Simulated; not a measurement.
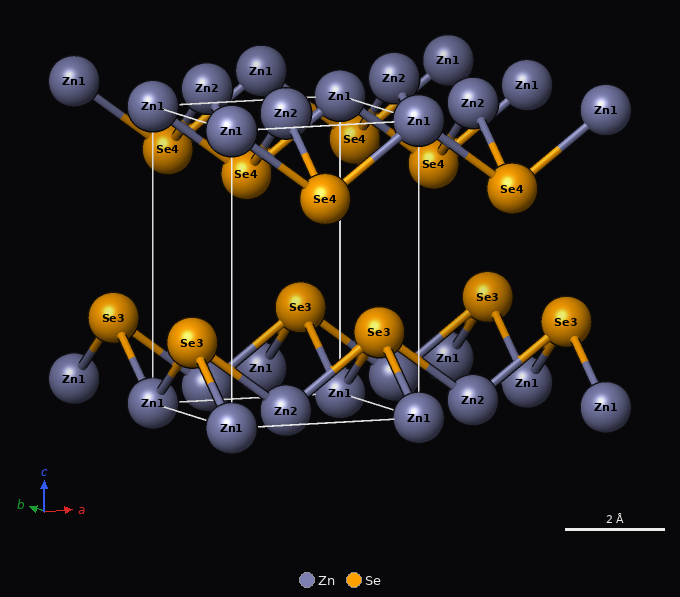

**Figure 1.** The starting structure (ball-and-stick view of the cell of the calculation, repeated 2 × 2 × 1, seen slightly off an axis; atoms are numbered from 1 in the order of the input).

## Geometry relaxation of ZnSe (part 1 of 2)

- system: ZnSe (P4/nmm, 4 atoms in the cell)
- method: DFT PBEsol, scalar-relativistic, plane waves, PAW, no spin polarisation

The structure derives from a Materials Project entry. Figures and captions count atoms from 1; the log counts them from 0 in places.

**Input file**
```yaml
crystal:
  lattice:
    - [4.107702, 0.0, 0.0]
    - [0.0, 4.107702, 0.0]
    - [0.0, 0.0, 6.07035]
  atoms:
    - { symbol: Zn, position: [0.0, 0.0, 0.0] }
    - { symbol: Zn, position: [0.5, 0.5, 0.0] }
    - { symbol: Se, position: [0.0, 0.5, 0.24628] }
    - { symbol: Se, position: [0.5, 0.0, 0.75372] }
basis:
  ecutwfc: 520.0
kpoints:
  mp_grid: { grid: [8, 8, 6] }
hamiltonian:
  xc: pbesol
scf:
  occupations: { method: gaussian, width: 0.02 }
output:
  forces: true
  stress: true
  eigenvalues: true
  write_density: true
  write_potential: true
  elf: true
  volumetric_format: npy
relax:
  adjacent_minimum: "off"
  f_tol: 0.005
  max_steps: 80
  cell: { stress_tol: 0.05 }
```

Hardware: 2 threads of Intel Xeon (Granite Rapids), 32 GiB of memory available, shared host.

Launched with:
```bash
dft run input.yaml --threads 2 --pin off --max-ram 4096MiB --backend cpu --events-out ev --progress --plain --runs-dir out
```

**The program's output**
```
Engine: dft, x86_64-unknown-linux-gnu
Pseudopotentials: kind: paw
Pseudopotential: Zn, paw, valence charge 12, recommended cutoff 420 eV (normal), Zn.paw
Pseudopotential: Se, paw, valence charge 16, recommended cutoff 420 eV (normal), Se.paw
Functional definition: PBEsol
  exchange = pbesol_x
  correlation = pbesol_c
Crystal: 4 atoms, lattice volume = 102.426 Å³
Basis set: ecut = 520 eV, 2775 PW (Γ), exchange–correlation on 64×64×96 points (8 copies of the dense FFT grid, shifted against one another)
Bands: 34, of which v1, the nominal top of the filled ones, is band 28 counted from 1 (27 counted from 0)
Symmetry: 16 space group operations
Space group: P4/nmm (ITA 129), of the structure as read, at distance tolerance 4.7e-5 Å
k-points: 60 of 384
Non-local potential: Zn, projectors of the file, l = 0: 2, l = 1: 2, l = 2: 3, l = 3: 1
Non-local potential: Se, projectors of the file, l = 0: 2, l = 1: 2, l = 2: 3, l = 3: 1
PAW form: soft (Blöchl's): semilocal exchange-correlation on the pseudo side does not see the compensation charge
PAW frozen core: Zn, regenerated for the run's functional, and the local potential with it (the file was generated under x = pbe(κ = 0.804, μ = 0.2195149727645171), c = pbe(β = 0.06672455060314922))
PAW frozen core: Se, regenerated for the run's functional, and the local potential with it (the file was generated under x = pbe(κ = 0.804, μ = 0.2195149727645171), c = pbe(β = 0.06672455060314922))
PAW one-centre angular grid: Zn, 590 points (default); XC on 64 Gauss nodes
PAW one-centre angular grid: Se, 590 points (default); XC on 64 Gauss nodes
Initial density: superposition of atomic densities (neutral atoms: chi_scale 0, normalization atom), corrected by the library's trained network
Initial wavefunctions: pseudopotential atomic-orbital guess
Functional: x = pbesol(κ = 0.804, μ = 0.12345679012345678), c = pbesol(β = 0.046)
SCF iter   1: F=—  HF=-17412.198170 eV  |F-HF|=—  |Δ(HF+E_count)|=         —  Δρ=2.62e-3  dr2=7.76e-3  ethr=1.77e-3  ⟨swp⟩=6.5  Hψ=9042  notcnv=0
preconditioner: auto → Resta (q_TF=auto, 2.467 Å⁻¹)  ε∞=5.2  [insulator: Δε(μ)=1.842 eV  Ē_g=10.715 eV  σ=0.020 eV  W_gap=1.00  n_scr=28 (ndim 8)  ℏωp=22.0 eV  f_vac=0.222  D(μ)=0.00/eV (n_scr^D=0)  ε∞_Penn≈5.2]
SCF iter   2: F=—  HF=-17412.196088 eV  |F-HF|=—  |Δ(HF+E_count)|=   2.08e-3  Δρ=1.37e-3  dr2=2.05e-3  ethr=1.39e-5  ⟨swp⟩=2.0  Hψ=3747  notcnv=0  defer=105
SCF iter   3: F=—  HF=-17412.195802 eV  |F-HF|=—  |Δ(HF+E_count)|=   2.86e-4  Δρ=7.72e-4  dr2=9.27e-4  ethr=3.65e-6  ⟨swp⟩=2.0  Hψ=3142  notcnv=0  defer=105
SCF iter   4: F=—  HF=-17412.195906 eV  |F-HF|=—  |Δ(HF+E_count)|=   1.04e-4  Δρ=3.38e-4  dr2=2.58e-4  ethr=1.66e-6  ⟨swp⟩=2.8  Hψ=3407  notcnv=0  defer=105
SCF iter   5: F=—  HF=-17412.195964 eV  |F-HF|=—  |Δ(HF+E_count)|=   5.80e-5  Δρ=1.07e-4  dr2=3.57e-5  ethr=4.61e-7  ⟨swp⟩=2.0  Hψ=3015  notcnv=0  defer=105
SCF iter   6: F=—  HF=-17412.196008 eV  |F-HF|=—  |Δ(HF+E_count)|=   4.43e-5  Δρ=5.40e-5  dr2=4.38e-6  ethr=6.38e-8  ⟨swp⟩=2.3  Hψ=2963  notcnv=0  defer=105
SCF iter   7: F=—  HF=-17412.196009 eV  |F-HF|=—  |Δ(HF+E_count)|=   4.88e-7  Δρ=2.04e-5  dr2=5.97e-7  ethr=7.82e-9  ⟨swp⟩=2.0  Hψ=3615  notcnv=0  defer=105
SCF iter   8: F=-17412.196009 eV  HF=-17412.196009 eV  |F-HF|=1.74e-8  |Δ(HF+E_count)|=   4.68e-7  Δρ=3.73e-6  dr2=3.14e-8  ethr=1.79e-10  ⟨swp⟩=10.5  Hψ=16524  notcnv=0
SCF 1 converged in 8 iterations: F = -17412.196009 eV  dr2 = 3.14e-8
  greatest PAW one-centre occupation: 1.000 electrons in one spin orbital (limit 2), on the Se atom at site 3 (counted from 0), in its partial waves of l = 2
relax step   1: F+E_penalty+E_count = -17412.19600910 eV  Δ(F+E_penalty+E_count) = +0.000e0 eV  max|allowed force component| = 3.967e-1 eV/Å  Δτ_max = 0.0000 Å  P = -2.792 GPa  Ω = 102.426 Å³  (8 SCF iters, dr2 threshold 1.00e-7 eV, accepted)
Crystal: 4 atoms, lattice volume = 96.940 Å³
Basis set: ecut = 520 eV, 2599 PW (Γ), exchange–correlation on 64×64×96 points (8 copies of the dense FFT grid, shifted against one another)
Initial density: handed on by an earlier stage of this run
Initial wavefunctions: those handed on with the density
iter 1 solved again at ethr=2.93e-5 eV; its pass at ethr=3.10e-3 eV (dr2=1.64e-2 eV) is discarded
SCF iter   1: F=—  HF=-17412.252556 eV  |F-HF|=—  |Δ(HF+E_count)|=         —  Δρ=2.24e-3  dr2=1.65e-2  ethr=2.93e-5  ⟨swp⟩=1.3  Hψ=9890  notcnv=0
preconditioner: auto → Resta (q_TF=auto, 2.490 Å⁻¹)  ε∞=5.2  [insulator: Δε(μ)=1.878 eV  Ē_g=11.017 eV  σ=0.020 eV  W_gap=1.00  n_scr=28 (ndim 8)  ℏωp=22.6 eV  f_vac=0.197  D(μ)=0.00/eV (n_scr^D=0)  ε∞_Penn≈5.2]
SCF iter   2: F=—  HF=-17412.249068 eV  |F-HF|=—  |Δ(HF+E_count)|=   3.49e-3  Δρ=1.26e-3  dr2=3.24e-3  ethr=2.93e-5  ⟨swp⟩=2.0  Hψ=2674  notcnv=0
SCF iter   3: F=—  HF=-17412.248505 eV  |F-HF|=—  |Δ(HF+E_count)|=   5.62e-4  Δρ=6.50e-4  dr2=5.46e-4  ethr=5.78e-6  ⟨swp⟩=2.0  Hψ=3360  notcnv=0
SCF iter   4: F=—  HF=-17412.248282 eV  |F-HF|=—  |Δ(HF+E_count)|=   2.23e-4  Δρ=3.14e-4  dr2=1.19e-4  ethr=9.76e-7  ⟨swp⟩=2.0  Hψ=3316  notcnv=0
SCF iter   5: F=—  HF=-17412.248310 eV  |F-HF|=—  |Δ(HF+E_count)|=   2.80e-5  Δρ=7.74e-5  dr2=1.01e-5  ethr=2.13e-7  ⟨swp⟩=2.2  Hψ=3147  notcnv=0
SCF iter   6: F=—  HF=-17412.248315 eV  |F-HF|=—  |Δ(HF+E_count)|=   4.97e-6  Δρ=4.37e-5  dr2=2.01e-6  ethr=1.80e-8  ⟨swp⟩=2.0  Hψ=3720  notcnv=0
SCF iter   7: F=-17412.248320 eV  HF=-17412.248320 eV  |F-HF|=1.30e-7  |Δ(HF+E_count)|=   4.21e-6  Δρ=6.58e-6  dr2=5.93e-8  ethr=7.14e-10  ⟨swp⟩=11.2  Hψ=18709  notcnv=0
SCF 2 converged in 7 iterations: F = -17412.248320 eV  dr2 = 5.93e-8
relax step   2: F+E_penalty+E_count = -17412.24831969 eV  Δ(F+E_penalty+E_count) = -5.231e-2 eV  max|allowed force component| = 1.365e-2 eV/Å  Δτ_max = 0.0150 Å  P = -0.456 GPa  Ω = 96.940 Å³  energy of the carried Pulay correction = +2.427e-4 eV  (7 SCF iters, dr2 threshold 4.00e-7 eV, accepted)
Crystal: 4 atoms, lattice volume = 94.039 Å³
Basis set: ecut = 520 eV, 2549 PW (Γ), exchange–correlation on 64×64×96 points (8 copies of the dense FFT grid, shifted against one another)
iter 1 solved again at ethr=2.08e-5 eV; its pass at ethr=3.10e-3 eV (dr2=1.17e-2 eV) is discarded
SCF iter   1: F=—  HF=-17412.256601 eV  |F-HF|=—  |Δ(HF+E_count)|=         —  Δρ=2.79e-3  dr2=1.17e-2  ethr=2.08e-5  ⟨swp⟩=1.2  Hψ=9785  notcnv=0
preconditioner: auto → Resta (q_TF=auto, 2.502 Å⁻¹)  ε∞=5.3  [insulator: Δε(μ)=1.824 eV  Ē_g=11.062 eV  σ=0.020 eV  W_gap=1.00  n_scr=28 (ndim 8)  ℏωp=23.0 eV  f_vac=0.176  D(μ)=0.00/eV (n_scr^D=0)  ε∞_Penn≈5.3]
SCF iter   2: F=—  HF=-17412.253739 eV  |F-HF|=—  |Δ(HF+E_count)|=   2.86e-3  Δρ=1.27e-3  dr2=1.87e-3  ethr=2.08e-5  ⟨swp⟩=2.0  Hψ=2678  notcnv=0
SCF iter   3: F=—  HF=-17412.253320 eV  |F-HF|=—  |Δ(HF+E_count)|=   4.19e-4  Δρ=5.62e-4  dr2=2.75e-4  ethr=3.34e-6  ⟨swp⟩=2.0  Hψ=3423  notcnv=0
SCF iter   4: F=—  HF=-17412.253218 eV  |F-HF|=—  |Δ(HF+E_count)|=   1.02e-4  Δρ=2.44e-4  dr2=5.33e-5  ethr=4.91e-7  ⟨swp⟩=2.0  Hψ=3240  notcnv=0
SCF iter   5: F=—  HF=-17412.253238 eV  |F-HF|=—  |Δ(HF+E_count)|=   1.97e-5  Δρ=5.74e-5  dr2=6.18e-6  ethr=9.51e-8  ⟨swp⟩=2.6  Hψ=3628  notcnv=0
SCF iter   6: F=—  HF=-17412.253237 eV  |F-HF|=—  |Δ(HF+E_count)|=   3.30e-7  Δρ=2.84e-5  dr2=1.33e-6  ethr=1.10e-8  ⟨swp⟩=2.0  Hψ=3720  notcnv=0
SCF iter   7: F=-17412.253239 eV  HF=-17412.253239 eV  |F-HF|=7.17e-8  |Δ(HF+E_count)|=   1.45e-6  Δρ=8.81e-6  dr2=1.09e-7  ethr=7.14e-10  ⟨swp⟩=9.9  Hψ=16436  notcnv=0
SCF 3 converged in 7 iterations: F = -17412.253239 eV  dr2 = 1.09e-7
  Residual-converged pass: ⟨swp⟩=1.0  Hψ=2280  notcnv=0  max |occ|·‖R‖ = 7.1e-9 eV (tolerance 1.0e-8 eV)  dr2=1.09e-7  dr2_onsite=7.04e-9  max |Δocc| = 0.0e0
relax step   3: F+E_penalty+E_count = -17412.25323900 eV  Δ(F+E_penalty+E_count) = -4.919e-3 eV  max|allowed force component| = 1.020e-2 eV/Å  Δτ_max = 0.0350 Å  P = +0.074 GPa  Ω = 94.039 Å³  energy of the carried Pulay correction = +3.764e-4 eV  (7 SCF iters, dr2 threshold 4.00e-7 eV, accepted)
Crystal: 4 atoms, lattice volume = 91.810 Å³
Basis set: ecut = 520 eV, 2485 PW (Γ), exchange–correlation on 64×64×96 points (8 copies of the dense FFT grid, shifted against one another)
iter 1 solved again at ethr=1.14e-5 eV; its pass at ethr=3.10e-3 eV (dr2=6.39e-3 eV) is discarded
SCF iter   1: F=—  HF=-17412.258752 eV  |F-HF|=—  |Δ(HF+E_count)|=         —  Δρ=2.56e-3  dr2=6.20e-3  ethr=1.14e-5  ⟨swp⟩=2.1  Hψ=11863  notcnv=0
preconditioner: auto → Resta (q_TF=auto, 2.513 Å⁻¹)  ε∞=5.4  [insulator: Δε(μ)=1.783 eV  Ē_g=11.083 eV  σ=0.020 eV  W_gap=1.00  n_scr=28 (ndim 8)  ℏωp=23.3 eV  f_vac=0.151  D(μ)=0.00/eV (n_scr^D=0)  ε∞_Penn≈5.4]
SCF iter   2: F=—  HF=-17412.257210 eV  |F-HF|=—  |Δ(HF+E_count)|=   1.54e-3  Δρ=1.18e-3  dr2=9.74e-4  ethr=1.11e-5  ⟨swp⟩=2.8  Hψ=3527  notcnv=0
SCF iter   3: F=—  HF=-17412.257023 eV  |F-HF|=—  |Δ(HF+E_count)|=   1.86e-4  Δρ=4.84e-4  dr2=1.47e-4  ethr=1.74e-6  ⟨swp⟩=2.2  Hψ=4066  notcnv=0
SCF iter   4: F=—  HF=-17412.256970 eV  |F-HF|=—  |Δ(HF+E_count)|=   5.32e-5  Δρ=1.87e-4  dr2=2.21e-5  ethr=2.62e-7  ⟨swp⟩=2.0  Hψ=3036  notcnv=0
SCF iter   5: F=—  HF=-17412.256985 eV  |F-HF|=—  |Δ(HF+E_count)|=   1.53e-5  Δρ=3.51e-5  dr2=2.24e-6  ethr=3.94e-8  ⟨swp⟩=2.1  Hψ=3660  notcnv=0
SCF iter   6: F=—  HF=-17412.256986 eV  |F-HF|=—  |Δ(HF+E_count)|=   2.14e-7  Δρ=1.61e-5  dr2=5.60e-7  ethr=4.00e-9  ⟨swp⟩=2.0  Hψ=3720  notcnv=0
SCF iter   7: F=-17412.256986 eV  HF=-17412.256986 eV  |F-HF|=3.92e-8  |Δ(HF+E_count)|=   3.93e-7  Δρ=5.84e-6  dr2=5.65e-8  ethr=4.36e-10  ⟨swp⟩=10.8  Hψ=17840  notcnv=0
SCF 4 converged in 7 iterations: F = -17412.256986 eV  dr2 = 5.65e-8
  Residual-converged pass: ⟨swp⟩=1.0  Hψ=2282  notcnv=0  max |occ|·‖R‖ = 7.1e-9 eV (tolerance 1.0e-8 eV)  dr2=5.65e-8  dr2_onsite=1.12e-8  max |Δocc| = 0.0e0
relax step   4: F+E_penalty+E_count = -17412.25698596 eV  Δ(F+E_penalty+E_count) = -3.747e-3 eV  max|allowed force component| = 4.162e-2 eV/Å  Δτ_max = 0.0324 Å  P = +0.348 GPa  Ω = 91.810 Å³  energy of the carried Pulay correction = +4.820e-4 eV  (7 SCF iters, dr2 threshold 2.44e-7 eV, accepted)
Crystal: 4 atoms, lattice volume = 88.255 Å³
Basis set: ecut = 520 eV, 2421 PW (Γ), exchange–correlation on 64×64×96 points (8 copies of the dense FFT grid, shifted against one another)
iter 1 solved again at ethr=2.88e-5 eV; its pass at ethr=3.10e-3 eV (dr2=1.61e-2 eV) is discarded
SCF iter   1: F=—  HF=-17412.265102 eV  |F-HF|=—  |Δ(HF+E_count)|=         —  Δρ=4.89e-3  dr2=1.65e-2  ethr=2.88e-5  ⟨swp⟩=2.1  Hψ=14268  notcnv=0
preconditioner: auto → Resta (q_TF=auto, 2.529 Å⁻¹)  ε∞=5.5  [insulator: Δε(μ)=1.691 eV  Ē_g=11.121 eV  σ=0.020 eV  W_gap=1.00  n_scr=28 (ndim 8)  ℏωp=23.7 eV  f_vac=0.107  D(μ)=0.00/eV (n_scr^D=0)  ε∞_Penn≈5.5]
SCF iter   2: F=—  HF=-17412.260982 eV  |F-HF|=—  |Δ(HF+E_count)|=   4.12e-3  Δρ=2.27e-3  dr2=2.58e-3  ethr=2.88e-5  ⟨swp⟩=3.6  Hψ=4095  notcnv=0
SCF iter   3: F=—  HF=-17412.260499 eV  |F-HF|=—  |Δ(HF+E_count)|=   4.83e-4  Δρ=9.94e-4  dr2=5.07e-4  ethr=4.61e-6  ⟨swp⟩=3.4  Hψ=4820  notcnv=0
SCF iter   4: F=—  HF=-17412.260287 eV  |F-HF|=—  |Δ(HF+E_count)|=   2.12e-4  Δρ=3.15e-4  dr2=4.86e-5  ethr=9.05e-7  ⟨swp⟩=3.2  Hψ=4425  notcnv=0
SCF iter   5: F=—  HF=-17412.260331 eV  |F-HF|=—  |Δ(HF+E_count)|=   4.47e-5  Δρ=5.36e-5  dr2=2.95e-6  ethr=8.68e-8  ⟨swp⟩=2.0  Hψ=3587  notcnv=0
SCF iter   6: F=—  HF=-17412.260333 eV  |F-HF|=—  |Δ(HF+E_count)|=   1.22e-6  Δρ=1.58e-5  dr2=4.86e-7  ethr=7.14e-10  ⟨swp⟩=14.7  Hψ=24124  notcnv=0
SCF iter   7: F=-17412.260333 eV  HF=-17412.260333 eV  |F-HF|=4.34e-8  |Δ(HF+E_count)|=   2.81e-7  Δρ=9.60e-6  dr2=9.31e-8  ethr=7.14e-10  ⟨swp⟩=12.2  Hψ=20150  notcnv=0
SCF 5 converged in 7 iterations: F = -17412.260333 eV  dr2 = 9.31e-8
  Residual-converged pass: ⟨swp⟩=1.1  Hψ=2283  notcnv=0  max |occ|·‖R‖ = 7.1e-9 eV (tolerance 1.0e-8 eV)  dr2=9.31e-8  dr2_onsite=5.55e-8  max |Δocc| = 0.0e0
relax step   5: F+E_penalty+E_count = -17412.26033293 eV  Δ(F+E_penalty+E_count) = -3.347e-3 eV  max|allowed force component| = 5.291e-2 eV/Å  Δτ_max = 0.0633 Å  P = +0.562 GPa  Ω = 88.255 Å³  energy of the carried Pulay correction = +6.554e-4 eV  (7 SCF iters, dr2 threshold 4.00e-7 eV, accepted)
Crystal: 4 atoms, lattice volume = 89.392 Å³
iter 1 solved again at ethr=2.07e-6 eV; its pass at ethr=3.10e-3 eV (dr2=1.16e-3 eV) is discarded
SCF iter   1: F=—  HF=-17412.262195 eV  |F-HF|=—  |Δ(HF+E_count)|=         —  Δρ=7.68e-4  dr2=1.17e-3  ethr=2.07e-6  ⟨swp⟩=3.1  Hψ=11817  notcnv=0
preconditioner: auto → Resta (q_TF=auto, 2.524 Å⁻¹)  ε∞=5.6  [insulator: Δε(μ)=1.712 eV  Ē_g=11.030 eV  σ=0.020 eV  W_gap=1.00  n_scr=28 (ndim 8)  ℏωp=23.6 eV  f_vac=0.119  D(μ)=0.00/eV (n_scr^D=0)  ε∞_Penn≈5.6]
SCF iter   2: F=—  HF=-17412.261928 eV  |F-HF|=—  |Δ(HF+E_count)|=   2.67e-4  Δρ=3.92e-4  dr2=2.40e-4  ethr=2.07e-6  ⟨swp⟩=2.0  Hψ=2644  notcnv=0
SCF iter   3: F=—  HF=-17412.261888 eV  |F-HF|=—  |Δ(HF+E_count)|=   4.03e-5  Δρ=1.34e-4  dr2=1.83e-5  ethr=4.28e-7  ⟨swp⟩=2.1  Hψ=3966  notcnv=0
SCF iter   4: F=—  HF=-17412.261880 eV  |F-HF|=—  |Δ(HF+E_count)|=   7.53e-6  Δρ=1.03e-4  dr2=7.82e-6  ethr=3.26e-8  ⟨swp⟩=3.0  Hψ=3800  notcnv=0
SCF iter   5: F=—  HF=-17412.261882 eV  |F-HF|=—  |Δ(HF+E_count)|=   1.36e-6  Δρ=5.12e-5  dr2=1.89e-6  ethr=1.40e-8  ⟨swp⟩=2.7  Hψ=4466  notcnv=0
SCF iter   6: F=-17412.261881 eV  HF=-17412.261881 eV  |F-HF|=1.15e-7  |Δ(HF+E_count)|=   3.47e-7  Δρ=2.50e-5  dr2=4.00e-7  ethr=7.14e-10  ⟨swp⟩=10.9  Hψ=20737  notcnv=0
SCF 6 converged in 6 iterations: F = -17412.261881 eV  dr2 = 4.00e-7
relax step   6: F+E_penalty+E_count = -17412.26188124 eV  Δ(F+E_penalty+E_count) = -1.548e-3 eV  max|allowed force component| = 4.488e-3 eV/Å  Δτ_max = 0.0086 Å  P = +0.014 GPa  Ω = 89.392 Å³  energy of the carried Pulay correction = +5.992e-4 eV  (6 SCF iters, dr2 threshold 4.00e-7 eV, accepted)
Crystal: 4 atoms, lattice volume = 89.622 Å³
Basis set: ecut = 520 eV, 2437 PW (Γ), exchange–correlation on 64×64×96 points (8 copies of the dense FFT grid, shifted against one another)
iter 1 solved again at ethr=1.68e-7 eV; its pass at ethr=3.10e-3 eV (dr2=9.39e-5 eV) is discarded
SCF iter   1: F=—  HF=-17412.261920 eV  |F-HF|=—  |Δ(HF+E_count)|=         —  Δρ=3.41e-4  dr2=1.06e-4  ethr=1.68e-7  ⟨swp⟩=4.0  Hψ=12742  notcnv=0
preconditioner: auto → Resta (q_TF=auto, 2.523 Å⁻¹)  ε∞=5.5  [insulator: Δε(μ)=1.717 eV  Ē_g=11.035 eV  σ=0.020 eV  W_gap=1.00  n_scr=28 (ndim 8)  ℏωp=23.5 eV  f_vac=0.121  D(μ)=0.00/eV (n_scr^D=0)  ε∞_Penn≈5.5]
SCF iter   2: F=—  HF=-17412.261894 eV  |F-HF|=—  |Δ(HF+E_count)|=   2.66e-5  Δρ=1.53e-4  dr2=1.65e-5  ethr=1.68e-7  ⟨swp⟩=2.7  Hψ=3388  notcnv=0
SCF iter   3: F=—  HF=-17412.261893 eV  |F-HF|=—  |Δ(HF+E_count)|=   4.62e-7  Δρ=6.97e-5  dr2=2.96e-6  ethr=2.95e-8  ⟨swp⟩=2.2  Hψ=3915  notcnv=0
SCF iter   4: F=—  HF=-17412.261891 eV  |F-HF|=—  |Δ(HF+E_count)|=   2.49e-6  Δρ=2.27e-5  dr2=3.28e-7  ethr=5.28e-9  ⟨swp⟩=3.3  Hψ=4108  notcnv=0
SCF iter   5: F=—  HF=-17412.261891 eV  |F-HF|=—  |Δ(HF+E_count)|=   2.80e-7  Δρ=4.44e-6  dr2=3.21e-8  ethr=5.86e-10  ⟨swp⟩=2.1  Hψ=3563  notcnv=0
SCF iter   6: F=—  HF=-17412.261891 eV  |F-HF|=—  |Δ(HF+E_count)|=   7.56e-9  Δρ=1.90e-6  dr2=6.65e-9  ethr=5.74e-11  ⟨swp⟩=2.1  Hψ=3779  notcnv=0
SCF iter   7: F=—  HF=-17412.261891 eV  |F-HF|=—  |Δ(HF+E_count)|=   4.36e-9  Δρ=7.66e-7  dr2=8.41e-10  ethr=1.19e-11  ⟨swp⟩=3.0  Hψ=4499  notcnv=0
SCF iter   8: F=-17412.261891 eV  HF=-17412.261891 eV  |F-HF|=3.64e-12  |Δ(HF+E_count)|=  3.93e-10  Δρ=9.95e-8  dr2=1.18e-11  ethr=1.00e-12  ⟨swp⟩=6.8  Hψ=15522  notcnv=0
SCF 7 converged in 8 iterations: F = -17412.261891 eV  dr2 = 1.18e-11
```

Cost: the PBEsol cell relaxation behind this (4 atoms in its input) took 44 s of wall time on 2 threads of Intel Xeon 6975P-C (Granite Rapids). The machine was shared, and the program was a development build.
